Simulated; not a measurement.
# Run report: B7P8O32, geometry relaxation (part 1 of 4)

System: B7P8O32 (defect cell, 47 atoms in the cell).
Method: DFT PBE, scalar-relativistic, plane waves, PAW, spin-polarised.

The structure derives from a Materials Project entry. It belongs to a series of runs on one base structure; here: B vacancy (site d), charge +0, atoms relaxed at the host's cell.

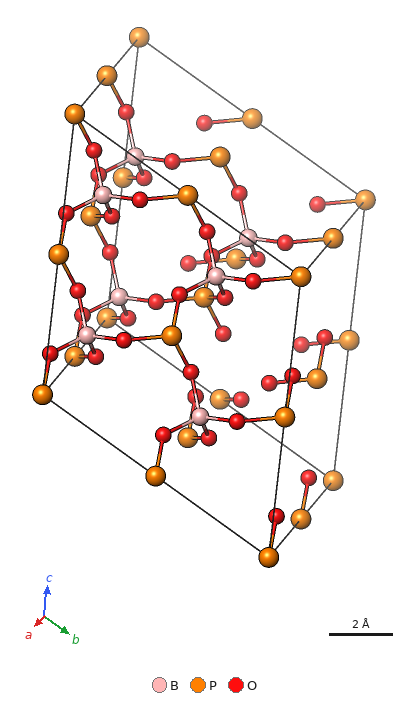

Fig. 1: The input geometry (ball-and-stick view of the cell of the calculation, seen slightly off an axis). Near neighbours in the crystal (not all of them lie inside the picture): B has 4 O at 1.47 Å; P has 4 O at 1.55 Å; O has 1 P at 1.55 Å; O has 1 B at 1.47 Å and 1 P at 1.55 Å.

Key numbers:

| quantity | value |
| --- | --- |
| outcome | converged |
| electrons treated | 253 |
| free energy | −25314.1120 eV |
| Fermi energy | 2.851 eV |
| gap on the k-point mesh | 0.72 eV |
| net moment of the cell | 3.00 μB |
| integrated absolute moment | 3.20 μB |
| final volume | 527.87 Å³ |
| largest force (length of the vector) at the end | 0.026 eV/Å |
| hardware | 4 threads of Intel Xeon (Granite Rapids), 64 GiB of memory available, shared host |
| wall time | 84 s (CPU time 5.3 min) |
| peak memory | 2.1 GiB |

Input file:
```yaml
crystal:
  lattice:
    - [-8.8710709588, 0.0, 0.0]
    - [0.0, -8.8710709588, 0.0]
    - [4.4355354794, 4.4355354794, 6.7077189867]
  atoms:
    - { symbol: B, position: [0.875, 0.625, 0.25] }
    - { symbol: B, position: [0.375, 0.125, 0.25] }
    - { symbol: B, position: [0.375, 0.625, 0.75] }
    - { symbol: B, position: [0.875, 0.125, 0.25] }
    - { symbol: B, position: [0.875, 0.625, 0.75] }
    - { symbol: B, position: [0.375, 0.125, 0.75] }
    - { symbol: B, position: [0.875, 0.125, 0.75] }
    - { symbol: P, position: [0.5, 0.0, 0.0] }
    - { symbol: P, position: [0.0, 0.0, 0.0] }
    - { symbol: P, position: [0.5, 0.5, 0.0] }
    - { symbol: P, position: [0.5, 0.0, 0.5] }
    - { symbol: P, position: [0.0, 0.5, 0.0] }
    - { symbol: P, position: [0.0, 0.0, 0.5] }
    - { symbol: P, position: [0.5, 0.5, 0.5] }
    - { symbol: P, position: [0.0, 0.5, 0.5] }
    - { symbol: O, position: [0.4340457943, 0.497180553, 0.1269480413], spin: 0.25 }
    - { symbol: O, position: [0.9340457943, 0.497180553, 0.1269480413] }
    - { symbol: O, position: [0.4340457943, 0.997180553, 0.1269480413] }
    - { symbol: O, position: [0.4340457943, 0.497180553, 0.6269480413] }
    - { symbol: O, position: [0.9340457943, 0.997180553, 0.1269480413] }
    - { symbol: O, position: [0.9340457943, 0.497180553, 0.6269480413] }
    - { symbol: O, position: [0.4340457943, 0.997180553, 0.6269480413] }
    - { symbol: O, position: [0.9340457943, 0.997180553, 0.6269480413] }
    - { symbol: O, position: [0.3702325117, 0.0659542057, 0.8730519587] }
    - { symbol: O, position: [0.8702325117, 0.0659542057, 0.8730519587] }
    - { symbol: O, position: [0.3702325117, 0.5659542057, 0.8730519587] }
    - { symbol: O, position: [0.3702325117, 0.0659542057, 0.3730519587] }
    - { symbol: O, position: [0.8702325117, 0.5659542057, 0.8730519587] }
    - { symbol: O, position: [0.8702325117, 0.0659542057, 0.3730519587] }
    - { symbol: O, position: [0.3702325117, 0.5659542057, 0.3730519587], spin: 0.25 }
    - { symbol: O, position: [0.8702325117, 0.5659542057, 0.3730519587] }
    - { symbol: O, position: [0.692902247, 0.6297674883, 0.6269480413] }
    - { symbol: O, position: [0.192902247, 0.6297674883, 0.6269480413] }
    - { symbol: O, position: [0.692902247, 0.1297674883, 0.6269480413] }
    - { symbol: O, position: [0.692902247, 0.6297674883, 0.1269480413] }
    - { symbol: O, position: [0.192902247, 0.1297674883, 0.6269480413] }
    - { symbol: O, position: [0.192902247, 0.6297674883, 0.1269480413], spin: 0.25 }
    - { symbol: O, position: [0.692902247, 0.1297674883, 0.1269480413] }
    - { symbol: O, position: [0.192902247, 0.1297674883, 0.1269480413] }
    - { symbol: O, position: [0.502819447, 0.807097753, 0.3730519587], spin: 0.25 }
    - { symbol: O, position: [0.002819447, 0.807097753, 0.3730519587] }
    - { symbol: O, position: [0.502819447, 0.307097753, 0.3730519587] }
    - { symbol: O, position: [0.502819447, 0.807097753, 0.8730519587] }
    - { symbol: O, position: [0.002819447, 0.307097753, 0.3730519587] }
    - { symbol: O, position: [0.002819447, 0.807097753, 0.8730519587] }
    - { symbol: O, position: [0.502819447, 0.307097753, 0.8730519587] }
    - { symbol: O, position: [0.002819447, 0.307097753, 0.8730519587] }
  host:
    lattice:
      - [-2.2177677397, 2.2177677397, 3.3538594933]
      - [2.2177677397, -2.2177677397, 3.3538594933]
      - [2.2177677397, 2.2177677397, -3.3538594933]
    atoms:
      - { symbol: B, position: [0.25, 0.75, 0.5] }
      - { symbol: P, position: [0.0, 0.0, 0.0] }
      - { symbol: O, position: [0.2595349766, 0.3858044939, 0.391443388] }
      - { symbol: O, position: [0.6141955061, 0.0056388941, 0.8737304827] }
      - { symbol: O, position: [0.9943611059, 0.8680915886, 0.608556612] }
      - { symbol: O, position: [0.1319084114, 0.7404650234, 0.1262695173] }
basis:
  ecutwfc: 420
  xc_grid: 2
kpoints:
  mp_grid: { grid: [2, 2, 2], shift: [0.0, 0.0, 0.0] }
hamiltonian:
  xc: pbe
scf:
  occupations: { method: gaussian, width: 0.01 }
output:
  forces: true
  stress: false
  eigenvalues: true
  populations: true
  charged_corrections:
    defect_position: [0.375, 0.625, 0.25]
    epsilon: [[4.8402, 0.0, 0.0], [0.0, 4.8402, 0.0], [0.0, 0.0, 5.291]]
  write_density: true
  write_potential: true
  elf: true
  volumetric_format: npy
magnetization:
  spin_polarized: true
relax:
  adjacent_minimum: "off"
  f_tol: 0.025
  max_steps: 45
```

Launched with:
```bash
dft run input.yaml --threads 4 --pin off --max-ram 6144MiB --backend cpu --events-out ev --progress --plain --runs-dir out
```

Output:
```
Engine: dft, x86_64-unknown-linux-gnu
Pseudopotentials: kind: paw
Pseudopotential: B, paw, valence charge 3, recommended cutoff 420 eV (normal), B.paw
Pseudopotential: P, paw, valence charge 5, recommended cutoff 420 eV (normal), P.paw
Pseudopotential: O, paw, valence charge 6, recommended cutoff 420 eV (normal), O.paw
Functional definition: PBE
  parameter kappa = 0.804
  parameter beta = 0.06672455060314922
  exchange = pbe_x(kappa = kappa, mu = beta*pi^2/3)
  correlation = pbe_c(beta = beta)
Crystal: 47 atoms, lattice volume = 527.870 Å³
Basis set: ecut = 420 eV, 10299 PW (Γ), exchange–correlation on 120×120×128 points (8 copies of the dense FFT grid, shifted against one another)
Bands: 174, of which v1, the nominal top of the filled ones, is band 127 counted from 1 (126 counted from 0)
Symmetry: 4 space group operations
Space group: I-4 (ITA 82), of the structure as read, at distance tolerance 8.1e-5 Å
Magnetic group: BNS 82.39 (UNI 699), of the structure as read, at distance tolerance 8.1e-5 Å
k-points: 4 of 8
Non-local potential: B, projectors of the file, l = 0: 2, l = 1: 2, l = 2: 1
Non-local potential: P, projectors of the file, l = 0: 2, l = 1: 2, l = 2: 2
Non-local potential: O, projectors of the file, l = 0: 2, l = 1: 2, l = 2: 1
PAW form: soft (Blöchl's): semilocal exchange-correlation on the pseudo side does not see the compensation charge
PAW one-centre angular grid: B, 110 points (default); XC on 64 Gauss nodes
PAW one-centre angular grid: P, 110 points (default); XC on 64 Gauss nodes
PAW one-centre angular grid: O, 110 points (default); XC on 64 Gauss nodes
Initial density: superposition of atomic densities (chi_scale 0.1, normalization cell, long waves kept (reshape's long-wave potential 0.22 eV rms))
Starting moments: Σ|m| = 1 μB on 4 of 47 sites
Initial wavefunctions: pseudopotential atomic-orbital guess
Functional: x = pbe(κ = 0.804, μ = 0.2195149727645171), c = pbe(β = 0.06672455060314922)
SCF iter   1: F=—  HF=-25331.598544 eV  |F-HF|=—  |Δ(HF+E_count)|=         —  Δρ=6.48e-2 (↑6.48e-2 ↓6.36e-2)  dr2=6.63e1  dr2_m=1.24e0  M=3.000 μB ∫|m|=3.005 μB  β_m=1.00  ethr=3.10e-3  ⟨swp⟩=7.2  Hψ=6558  notcnv=0  defer=142
preconditioner: auto → Resta (q_TF=auto, 2.414 Å⁻¹)  ε∞=3.0  [insulator: Δε(μ)=0.126 eV  Ē_g=18.344 eV  σ=0.010 eV  W_gap=1.00  n_scr=120 (ndim 8)  ℏωp=25.7 eV  f_vac=0.082  D(μ)=0.00/eV (n_scr^D=0)  ε∞_Penn≈3.0]
spin=Collinear: Resta preconditioning applied to the charge; magnetization (m = ρ↑ − ρ↓) channel mixes plain (no charge-response kernel on spin).
SCF iter   2: F=—  HF=-25316.522449 eV  |F-HF|=—  |Δ(HF+E_count)|=    1.51e1  Δρ=3.14e-2 (↑3.11e-2 ↓3.14e-2)  dr2=1.50e1  dr2_m=4.76e-2  M=3.000 μB ∫|m|=3.056 μB  β_m=1.00  ethr=3.10e-3  ⟨swp⟩=3.0  Hψ=2653  notcnv=0  defer=331
SCF iter   3: F=—  HF=-25313.491075 eV  |F-HF|=—  |Δ(HF+E_count)|=    3.03e0  Δρ=1.58e-2 (↑1.53e-2 ↓1.58e-2)  dr2=1.99e0  dr2_m=1.34e-2  M=3.000 μB ∫|m|=3.103 μB  β_m=0.30  ethr=3.10e-3  ⟨swp⟩=3.1  Hψ=2275  notcnv=0  defer=335
SCF iter   4: F=—  HF=-25313.516531 eV  |F-HF|=—  |Δ(HF+E_count)|=   2.55e-2  Δρ=3.55e-3 (↑3.54e-3 ↓3.55e-3)  dr2=2.17e-1  dr2_m=7.68e-4  M=3.000 μB ∫|m|=3.096 μB  β_m=1.00  ethr=7.87e-4  ⟨swp⟩=3.9  Hψ=2258  notcnv=0  defer=331
SCF iter   5: F=—  HF=-25313.548098 eV  |F-HF|=—  |Δ(HF+E_count)|=   3.16e-2  Δρ=1.74e-3 (↑1.74e-3 ↓1.62e-3)  dr2=3.07e-2  dr2_m=1.38e-3  M=3.000 μB ∫|m|=3.115 μB  β_m=0.30  ethr=8.56e-5  ⟨swp⟩=3.0  Hψ=1976  notcnv=0  defer=331
SCF iter   6: F=—  HF=-25313.585486 eV  |F-HF|=—  |Δ(HF+E_count)|=   3.74e-2  Δρ=1.11e-3 (↑1.09e-3 ↓1.11e-3)  dr2=9.56e-3  dr2_m=1.46e-3  M=3.000 μB ∫|m|=3.123 μB  β_m=0.30  ethr=1.21e-5  ⟨swp⟩=2.8  Hψ=1803  notcnv=0  defer=331
SCF iter   7: F=—  HF=-25313.604945 eV  |F-HF|=—  |Δ(HF+E_count)|=   1.95e-2  Δρ=5.89e-4 (↑4.48e-4 ↓5.89e-4)  dr2=8.75e-4  dr2_m=9.64e-4  M=3.000 μB ∫|m|=3.126 μB  β_m=1.00  ethr=3.78e-6  ⟨swp⟩=3.1  Hψ=2038  notcnv=0  defer=331
SCF iter   8: F=—  HF=-25313.610859 eV  |F-HF|=—  |Δ(HF+E_count)|=   5.91e-3  Δρ=4.65e-4 (↑1.61e-4 ↓4.65e-4)  dr2=5.91e-4  dr2_m=2.37e-4  M=3.000 μB ∫|m|=3.135 μB  β_m=1.00  ethr=3.46e-7  ⟨swp⟩=2.6  Hψ=2108  notcnv=0  defer=331
SCF iter   9: F=—  HF=-25313.613910 eV  |F-HF|=—  |Δ(HF+E_count)|=   3.05e-3  Δρ=3.09e-4 (↑1.14e-4 ↓3.09e-4)  dr2=3.21e-4  dr2_m=6.04e-5  M=3.000 μB ∫|m|=3.139 μB  β_m=1.00  ethr=2.34e-7  ⟨swp⟩=2.1  Hψ=1881  notcnv=0  defer=331
SCF iter  10: F=—  HF=-25313.615522 eV  |F-HF|=—  |Δ(HF+E_count)|=   1.61e-3  Δρ=8.99e-5 (↑4.84e-5 ↓8.99e-5)  dr2=4.13e-5  dr2_m=7.83e-6  M=3.000 μB ∫|m|=3.141 μB  β_m=1.00  ethr=1.27e-7  ⟨swp⟩=2.5  Hψ=2212  notcnv=0  defer=331
SCF iter  11: F=—  HF=-25313.616423 eV  |F-HF|=—  |Δ(HF+E_count)|=   9.01e-4  Δρ=5.62e-5 (↑2.34e-5 ↓5.62e-5)  dr2=1.16e-5  dr2_m=4.59e-6  M=3.000 μB ∫|m|=3.143 μB  β_m=1.00  ethr=6.18e-9  ⟨swp⟩=29.5  Hψ=17863  notcnv=0
SCF iter  12: F=—  HF=-25313.616905 eV  |F-HF|=—  |Δ(HF+E_count)|=   4.82e-4  Δρ=2.74e-5 (↑2.74e-5 ↓1.75e-5)  dr2=1.69e-6  dr2_m=1.72e-6  M=3.000 μB ∫|m|=3.143 μB  β_m=0.30  ethr=4.60e-9  ⟨swp⟩=16.4  Hψ=11607  notcnv=0
Mixer restart at iter 12: flushing history
spin-set hold released at iteration 12 (settled: charge residual and site-moment steps within their bounds): the magnetisation degrees of freedom join the quasi-Newton model from the next iteration; the mixer history was flushed
SCF iter  13: F=—  HF=-25313.617174 eV  |F-HF|=—  |Δ(HF+E_count)|=   2.70e-4  Δρ=3.67e-5 (↑2.47e-5 ↓3.67e-5)  dr2=2.03e-6  dr2_m=4.17e-6  M=3.000 μB ∫|m|=3.144 μB  β_m=0.65  ethr=6.66e-10  ⟨swp⟩=15.0  Hψ=10937  notcnv=0
SCF iter  14: F=—  HF=-25313.617468 eV  |F-HF|=—  |Δ(HF+E_count)|=   2.94e-4  Δρ=5.58e-5 (↑1.43e-5 ↓5.58e-5)  dr2=4.63e-6  dr2_m=5.09e-6  M=3.000 μB ∫|m|=3.145 μB  β_m=0.82  ethr=6.66e-10  ⟨swp⟩=17.1  Hψ=13386  notcnv=0
SCF iter  15: F=-25313.617468 eV  HF=-25313.617472 eV  |F-HF|=4.00e-6  |Δ(HF+E_count)|=   3.82e-6  Δρ=2.26e-5 (↑1.22e-5 ↓2.26e-5)  dr2=4.71e-6  dr2_m=3.84e-7  M=3.000 μB ∫|m|=3.146 μB  ethr=6.66e-10  ⟨swp⟩=15.0  Hψ=11087  notcnv=0
SCF 1 converged in 15 iterations: F = -25313.617468 eV  dr2 = 4.71e-6
  greatest PAW one-centre occupation: 0.888 electrons in one spin orbital (limit 2), on the O atom at site 39 (counted from 0), in its partial waves of l = 0
relax step   1: F+E_penalty+E_count = -25313.61746751 eV  Δ(F+E_penalty+E_count) = +0.000e0 eV  max|allowed force component| = 8.520e-1 eV/Å  Δτ_max = 0.0000 Å  (15 SCF iters, dr2 threshold 1.56e-5 eV, accepted)
Initial density: handed on by an earlier stage of this run
Starting moments: Σ|m| = 1 μB on 4 of 47 sites; this step starts from the density that it was given
Initial wavefunctions: those handed on with the density
iter 1 solved again at ethr=1.05e-4 eV; its pass at ethr=3.10e-3 eV (dr2=2.65e-1 eV) is discarded
SCF iter   1: F=—  HF=-25313.747838 eV  |F-HF|=—  |Δ(HF+E_count)|=         —  Δρ=1.20e-2 (↑5.75e-3 ↓1.20e-2)  dr2=2.64e-1  dr2_m=2.22e-1  M=3.000 μB ∫|m|=3.163 μB  β_m=0.30  ethr=1.05e-4  ⟨swp⟩=2.9  Hψ=4887  notcnv=0  defer=329
preconditioner: auto → Resta (q_TF=auto, 2.414 Å⁻¹)  ε∞=3.2  [insulator: Δε(μ)=0.591 eV  Ē_g=17.476 eV  σ=0.010 eV  W_gap=1.00  n_scr=120 (ndim 8)  ℏωp=25.7 eV  f_vac=0.149  D(μ)=0.00/eV (n_scr^D=0)  ε∞_Penn≈3.2]
spin=Collinear: Resta preconditioning applied to the charge; magnetization (m = ρ↑ − ρ↓) channel mixes plain (no charge-response kernel on spin).
SCF iter   2: F=—  HF=-25313.827236 eV  |F-HF|=—  |Δ(HF+E_count)|=   7.94e-2  Δρ=8.25e-3 (↑4.08e-3 ↓8.25e-3)  dr2=1.12e-1  dr2_m=1.13e-1  M=3.000 μB ∫|m|=3.163 μB  β_m=0.61  ethr=1.05e-4  ⟨swp⟩=2.5  Hψ=1780  notcnv=0  defer=329
SCF iter   3: F=—  HF=-25313.941674 eV  |F-HF|=—  |Δ(HF+E_count)|=   1.14e-1  Δρ=1.56e-3 (↑9.98e-4 ↓1.56e-3)  dr2=2.05e-2  dr2_m=2.33e-3  M=3.000 μB ∫|m|=3.162 μB  β_m=0.56  ethr=4.41e-5  ⟨swp⟩=3.8  Hψ=2087  notcnv=0  defer=329
SCF iter   4: F=—  HF=-25313.939141 eV  |F-HF|=—  |Δ(HF+E_count)|=   2.53e-3  Δρ=4.62e-4 (↑2.98e-4 ↓4.62e-4)  dr2=1.31e-3  dr2_m=3.28e-4  M=3.000 μB ∫|m|=3.164 μB  β_m=0.63  ethr=8.11e-6  ⟨swp⟩=3.0  Hψ=2155  notcnv=0  defer=329
SCF iter   5: F=—  HF=-25313.939436 eV  |F-HF|=—  |Δ(HF+E_count)|=   2.95e-4  Δρ=1.08e-4 (↑9.59e-5 ↓1.08e-4)  dr2=1.18e-4  dr2_m=1.62e-5  M=3.000 μB ∫|m|=3.164 μB  β_m=0.61  ethr=5.19e-7  ⟨swp⟩=2.2  Hψ=2230  notcnv=0  defer=329
SCF iter   6: F=-25313.939461 eV  HF=-25313.939454 eV  |F-HF|=7.76e-6  |Δ(HF+E_count)|=   1.72e-5  Δρ=3.60e-5 (↑2.84e-5 ↓3.60e-5)  dr2=1.37e-5  dr2_m=1.74e-6  M=3.000 μB ∫|m|=3.164 μB  ethr=1.79e-8  ⟨swp⟩=24.6  Hψ=15632  notcnv=0
SCF 2 converged in 6 iterations: F = -25313.939461 eV  dr2 = 1.37e-5
[... from here on the iterations of each SCF are left out, up to the last one ...]
relax step   2: F+E_penalty+E_count = -25313.93946141 eV  Δ(F+E_penalty+E_count) = -3.220e-1 eV  max|allowed force component| = 6.447e-1 eV/Å  Δτ_max = 0.1168 Å  (6 SCF iters, dr2 threshold 4.54e-5 eV, accepted)
preconditioner: auto → Resta (q_TF=auto, 2.414 Å⁻¹)  ε∞=3.2  [insulator: Δε(μ)=0.704 eV  Ē_g=17.454 eV  σ=0.010 eV  W_gap=1.00  n_scr=120 (ndim 8)  ℏωp=25.7 eV  f_vac=0.146  D(μ)=0.00/eV (n_scr^D=0)  ε∞_Penn≈3.2]
spin=Collinear: Resta preconditioning applied to the charge; magnetization (m = ρ↑ − ρ↓) channel mixes plain (no charge-response kernel on spin).
SCF 3 converged in 7 iterations: F = -25314.074520 eV  dr2 = 2.43e-6
relax step   3: F+E_penalty+E_count = -25314.07452006 eV  Δ(F+E_penalty+E_count) = -1.351e-1 eV  max|allowed force component| = 3.665e-1 eV/Å  Δτ_max = 0.1036 Å  (7 SCF iters, dr2 threshold 2.60e-5 eV, accepted)
preconditioner: auto → Resta (q_TF=auto, 2.414 Å⁻¹)  ε∞=3.2  [insulator: Δε(μ)=0.684 eV  Ē_g=17.451 eV  σ=0.010 eV  W_gap=1.00  n_scr=120 (ndim 8)  ℏωp=25.7 eV  f_vac=0.145  D(μ)=0.00/eV (n_scr^D=0)  ε∞_Penn≈3.2]
spin=Collinear: Resta preconditioning applied to the charge; magnetization (m = ρ↑ − ρ↓) channel mixes plain (no charge-response kernel on spin).
SCF 4 converged in 5 iterations: F = -25314.097266 eV  dr2 = 8.76e-6
  Residual-converged pass: ⟨swp⟩=1.0  Hψ=1424  notcnv=0  max |occ|·‖R‖ = 7.0e-9 eV (tolerance 1.0e-8 eV)  dr2=8.76e-6  dr2_m=7.11e-7  dr2_onsite=6.91e-7  max |Δocc| = 0.0e0
```
